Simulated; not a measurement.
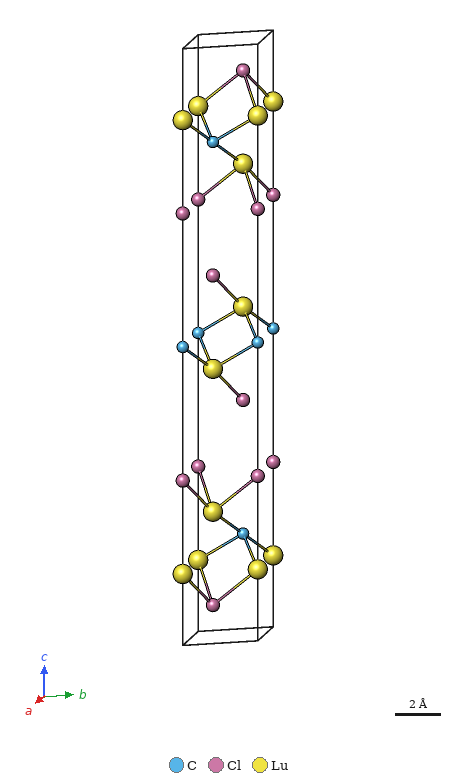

The structure (ball-and-stick view of the cell 3 times as large as that of the calculation, set on its symmetry axes, seen slightly off an axis). An atom can appear more than once, as a periodic image. Near neighbours in the periodic cell (some may lie outside the picture): C has 6 Lu at 2.45 Å; Cl has 3 Lu at 2.70 Å; Lu has 3 C at 2.45 Å and 3 Cl at 2.70 Å.

# Single-point calculation, with input and output: Lu₂CCl₂

Lu₂CCl₂ (R-3m, 5 atoms in the cell), computed with DFT PBEsol, scalar-relativistic, plane waves, PAW, no spin polarisation.

The structure derives from a Materials Project entry. Figures and captions count atoms from 1; the log counts them from 0 in places.

Output:
```
basis.fft_grid_basis auto: the FFT boxes are laid along the combinations [[1, 0, -1], [0, 1, -1], [0, 0, 1]] of the cell's own vectors, 3.599, 3.599 and 9.415 Å long. The dense box has 25×25×64 points. Along the cell's own vectors, as sized, it would have 64×64×64, 6.55 times as many. Of the 12 symmetry operations that the crystal satisfies within crystal.symmetry.tolerance (time reversal apart; of a slab, those that keep its plane) the dense box along the cell's own vectors carries 12, and the one as laid loses 8 of those. basis.fft_grid_basis: typed keeps the cell's own vectors: state it where this run's energies or levels are differenced outside the engine with another run's, or held beside a run that keeps those vectors.
Engine: dft, aarch64-unknown-linux-gnu
Pseudopotentials: kind: paw
Pseudopotential: C, paw, valence charge 4, recommended cutoff 420 eV (normal), C.paw
Pseudopotential: Cl, paw, valence charge 7, recommended cutoff 420 eV (normal), Cl.paw
Pseudopotential: Lu, paw, valence charge 25, recommended cutoff 420 eV (normal), Lu.paw
Functional definition: PBEsol
  exchange = pbesol_x
  correlation = pbesol_c
Crystal: 5 atoms, lattice volume = 102.995 Å³
Basis set: ecut = 420 eV, 1987 PW (Γ), FFT grids on a1−a3, a2−a3, a3, exchange–correlation on 50×50×128 points (8 copies of the dense FFT grid, shifted against one another)
Bands: 41, of which v1, the nominal top of the filled ones, is band 34 counted from 1 (33 counted from 0)
Symmetry: 12 space group operations
Space group: R-3m (ITA 166), of the structure as read, at distance tolerance 4.7e-5 Å
k-points: 32 of 216
Non-local potential: C, projectors of the file, l = 0: 2, l = 1: 2, l = 2: 1
Non-local potential: Cl, projectors of the file, l = 0: 2, l = 1: 2, l = 2: 2
Non-local potential: Lu, projectors of the file, l = 0: 3, l = 1: 2, l = 2: 2, l = 3: 3
PAW form: soft (Blöchl's): semilocal exchange-correlation on the pseudo side does not see the compensation charge
PAW frozen core: C, regenerated for the run's functional, and the local potential with it (the file was generated under x = pbe(κ = 0.804, μ = 0.2195149727645171), c = pbe(β = 0.06672455060314922))
PAW frozen core: Cl, regenerated for the run's functional, and the local potential with it (the file was generated under x = pbe(κ = 0.804, μ = 0.2195149727645171), c = pbe(β = 0.06672455060314922))
PAW frozen core: Lu, regenerated for the run's functional, and the local potential with it (the file was generated under x = pbe(κ = 0.804, μ = 0.2195149727645171), c = pbe(β = 0.06672455060314922))
PAW one-centre angular grid: C, 110 points (default); XC on 64 Gauss nodes
PAW one-centre angular grid: Cl, 110 points (default); XC on 64 Gauss nodes
PAW one-centre angular grid: Lu, 590 points (default); XC on 64 Gauss nodes
Initial density: superposition of atomic densities (neutral atoms: chi_scale 0, normalization atom), corrected by the library's trained network
Initial wavefunctions: pseudopotential atomic-orbital guess
Functional: x = pbesol(κ = 0.804, μ = 0.12345679012345678), c = pbesol(β = 0.046)
SCF iter   1: F=—  HF=-31599.130685 eV  |F-HF|=—  |Δ(HF+E_count)|=         —  Δρ=5.63e-3  dr2=5.47e-2  ethr=1.77e-3  ⟨swp⟩=7.3  Hψ=6156  notcnv=0  defer=4
preconditioner: auto → Resta (q_TF=auto, 2.546 Å⁻¹)  ε∞=6.0  [insulator: Δε(μ)=0.781 eV  Ē_g=13.147 eV  σ=0.100 eV  W_gap=1.00  n_scr=30 (ndim 8)  ℏωp=29.3 eV  f_vac=0.125  D(μ)=0.00/eV (n_scr^D=0)  ε∞_Penn≈6.0]
SCF iter   2: F=—  HF=-31599.114160 eV  |F-HF|=—  |Δ(HF+E_count)|=   1.65e-2  Δρ=2.09e-3  dr2=8.04e-3  ethr=8.05e-5  ⟨swp⟩=2.7  Hψ=2865  notcnv=0  defer=21
SCF iter   3: F=—  HF=-31599.113202 eV  |F-HF|=—  |Δ(HF+E_count)|=   9.58e-4  Δρ=7.27e-4  dr2=3.60e-4  ethr=1.18e-5  ⟨swp⟩=2.0  Hψ=2071  notcnv=0  defer=7
automatic band count: iteration 3 solves 40 bands in place of 41: the levels show a gap, and the empty bands left out lie too high to hold charge; the band table lists the bands solved (type scf.n_extra_bands for more)
SCF iter   4: F=—  HF=-31599.113305 eV  |F-HF|=—  |Δ(HF+E_count)|=   1.03e-4  Δρ=2.57e-4  dr2=7.82e-5  ethr=5.30e-7  ⟨swp⟩=2.4  Hψ=2622  notcnv=0  defer=7
SCF iter   5: F=—  HF=-31599.113368 eV  |F-HF|=—  |Δ(HF+E_count)|=   6.29e-5  Δρ=1.79e-4  dr2=2.66e-5  ethr=1.15e-7  ⟨swp⟩=3.1  Hψ=2929  notcnv=0  defer=9
SCF iter   6: F=—  HF=-31599.113346 eV  |F-HF|=—  |Δ(HF+E_count)|=   2.24e-5  Δρ=5.37e-5  dr2=3.18e-6  ethr=3.91e-8  ⟨swp⟩=3.0  Hψ=3180  notcnv=0  defer=10
SCF iter   7: F=—  HF=-31599.113352 eV  |F-HF|=—  |Δ(HF+E_count)|=   6.07e-6  Δρ=1.50e-5  dr2=5.08e-7  ethr=4.67e-9  ⟨swp⟩=2.1  Hψ=2233  notcnv=0  defer=15
SCF iter   8: F=-31599.113353 eV  HF=-31599.113353 eV  |F-HF|=6.58e-8  |Δ(HF+E_count)|=   9.44e-7  Δρ=5.18e-6  dr2=5.39e-8  ethr=1.47e-10  ⟨swp⟩=13.9  Hψ=9138  notcnv=0
SCF 1 converged in 8 iterations: F = -31599.113353 eV  dr2 = 5.39e-8
  greatest PAW one-centre occupation: 0.998 electrons in one spin orbital (limit 2), on the Lu atom at site 4 (counted from 0), in its partial waves of l = 0
SCF converged after 8 iterations
Free energy (F): -31599.113353 eV
Harris-Foulkes:  -31599.113353 eV  (|F-HF|=6.58e-8)
Internal energy: -31599.113353 eV  (E = F + TS)
E sigma→0 (E₀):  -31599.113353 eV
Fermi energy:    9.930186 eV
--- Per-component energies (eV) ---
  E_band       = -106.209193
  E_kinetic    = 1249.976195
  E_local      = -19403.642770  (includes V_loc(G=0)·N_el)
  E_nonlocal   = 1246.318719
  E_hartree    = 8461.275754
  E_xc         = -694.963244
  E_vxc        = -820.220370  (∫ρ·V_xc dr)
  E_paw        = -15888.455148  (= ΣΔE_a)
  E_vpaw       = 698.781246  (= ΣTr[D̂ρ^β])
  E_aug_tail   = 0.000254  (compensation charges beyond the density's cutoff)
  E_ewald      = -6572.185411
  E_core_change = 2.562300  (= ΣΔE_core)
  E_smearing   = -0.000000  (= −TS)
  E_closure    = -0.000000  (closes the sum)
  Σ components = -31599.113353   (vs F -31599.113353, Δ=0.00e0)
--- Forces (eV/Å), atoms counted from 1 ---
  atom   1  C     -0.00000000     0.00000000    -0.00000000
  atom   2  Cl     0.00000000    -0.00000000     0.21396898
  atom   3  Cl    -0.00000000     0.00000000    -0.21396898
  atom   4  Lu    -0.00000000    -0.00000000     0.09214938
  atom   5  Lu     0.00000000     0.00000000    -0.09214938
  max |Σ_I F_I| component: 2.78e-17 eV/Å
--- Stress (GPa, compression-positive) ---
       -2.582333       0.000000       0.000000
        0.000000      -2.582333      -0.000000
        0.000000      -0.000000      -1.906535
  P = ⅓ Tr σ = -2.3571 GPa (-23.571 kbar)
--- Band table (eV; the first three rows and the last of 32) ---
  k-point 0: bands = ["-45.2436", "-45.2172", "-16.2432", "-15.8826", "-15.8615", "-15.8615", "-15.8024", "-15.8024", "-6.1855", "-5.9909", "0.6790", "4.9079", "4.9343", "5.8237", "5.8237", "5.8533", "5.8533", "5.8754", "5.9421", "5.9826", "5.9826", "5.9828", "6.0331", "6.0331", "6.0509", "6.0552", "6.2648", "6.6305", "6.6305", "6.8231", "6.8231", "8.6747", "9.5101", "9.5101", "12.6842", "12.6842", "12.9631", "13.5307", "13.5543", "14.7780"]
  k-point 1: bands = ["-45.2390", "-45.2157", "-16.2131", "-15.9867", "-15.8890", "-15.8794", "-15.8399", "-15.8108", "-6.0683", "-5.9083", "0.9046", "4.8449", "5.1936", "5.6673", "5.7124", "5.8251", "5.8527", "5.9126", "5.9523", "5.9767", "5.9907", "6.0056", "6.0148", "6.0243", "6.0286", "6.0387", "6.0984", "6.3790", "6.5025", "6.5805", "6.7643", "8.6255", "8.7701", "9.3888", "11.8287", "13.1463", "13.2469", "14.2294", "14.4844", "14.8621"]
  k-point 2: bands = ["-45.2288", "-45.2136", "-16.1887", "-16.1418", "-15.9813", "-15.9387", "-15.8554", "-15.8324", "-5.8359", "-5.7439", "1.3719", "4.7855", "4.8884", "5.2310", "5.6228", "5.8091", "5.8428", "5.9203", "5.9744", "5.9749", "5.9876", "6.0010", "6.0074", "6.0135", "6.0200", "6.0270", "6.0431", "6.0786", "6.2642", "6.4471", "6.5744", "8.0830", "8.7019", "9.3457", "10.7817", "13.8001", "14.1616", "14.5884", "14.9520", "15.7086"]
  k-point 31: bands = ["-45.2436", "-45.2172", "-16.2430", "-15.8828", "-15.8615", "-15.8615", "-15.8024", "-15.8024", "-6.1427", "-6.0366", "0.7094", "4.3193", "5.5064", "5.8182", "5.8182", "5.8618", "5.8618", "5.8713", "5.9419", "5.9825", "5.9825", "5.9841", "6.0332", "6.0332", "6.0509", "6.0552", "6.5642", "6.5838", "6.5838", "6.8752", "6.8752", "8.1962", "9.4912", "9.4912", "12.6735", "12.6735", "12.9745", "13.5177", "14.4416", "14.8752"]
```

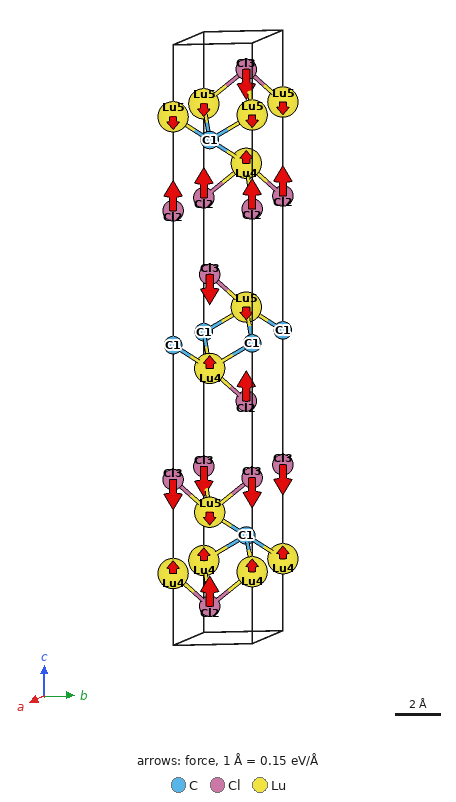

Forces on the atoms as red arrows (ball-and-stick view of the cell 3 times as large as that of the calculation, set on its symmetry axes, seen slightly off an axis; atoms are numbered from 1 in the order of the input). The largest act on Cl2, Cl3 (0.21 eV/Å); Lu4, Lu5 (0.09 eV/Å). The geometry is not a stationary point of this energy.

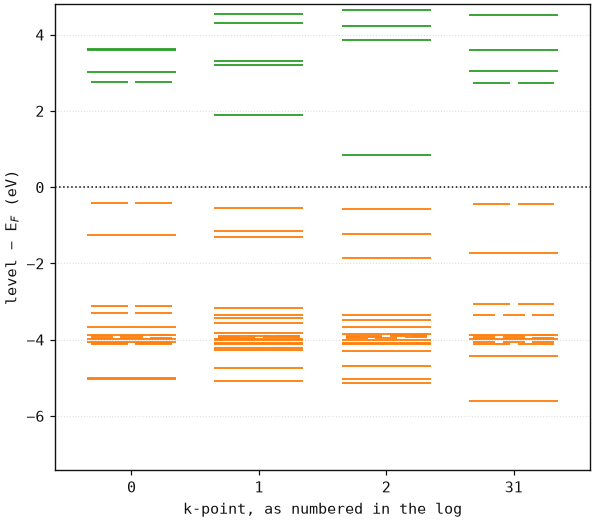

Kohn–Sham levels near the Fermi level (dotted) at the few k-points that the log prints; levels within 0.02 eV of each other stand side by side. Among these points the highest filled and lowest empty levels are 1.27 eV apart; the gap on the full mesh, 0.84 eV, has an edge at a point that isn't printed.

This output came from the following input.

The input:
```yaml
crystal:
  lattice:
    - [1.79936903, 1.03886619, 9.18300529]
    - [-1.79936903, 1.03886619, 9.18300529]
    - [0.0, -2.07773239, 9.18300529]
  atoms:
    - { symbol: C, position: [0.5, 0.5, 0.5] }
    - { symbol: Cl, position: [0.72379356, 0.72379356, 0.72379356] }
    - { symbol: Cl, position: [0.27620644, 0.27620644, 0.27620644] }
    - { symbol: Lu, position: [0.11974589, 0.11974589, 0.11974589] }
    - { symbol: Lu, position: [0.88025411, 0.88025411, 0.88025411] }
basis:
  ecutwfc: 420
kpoints:
  mp_grid: { grid: [6, 6, 6] }
hamiltonian:
  xc: pbesol
scf:
  occupations: { method: gaussian, width: 0.1 }
output:
  forces: true
  stress: true
  eigenvalues: true
```

Launched with:
```bash
dft run input.yaml --threads 8 --pin off --max-ram 14336MiB --backend cpu --events-out ev --progress --plain --runs-dir out
```

Results in brief:

- outcome: converged
- space group (tolerance 0.01 Å): R-3m (166)
- electrons treated: 68
- free energy: −31599.1134 eV
- Fermi energy: 9.930 eV
- gap on the k-point mesh: 0.84 eV
- pressure: −2.36 GPa
- largest force (length of the vector): 0.214 eV/Å
- hardware: 8 threads of Arm Neoverse V2, 24 GiB of memory available, shared host
- wall time: 2 s (CPU time 9.5 s)
- peak memory: 0.55 GiB
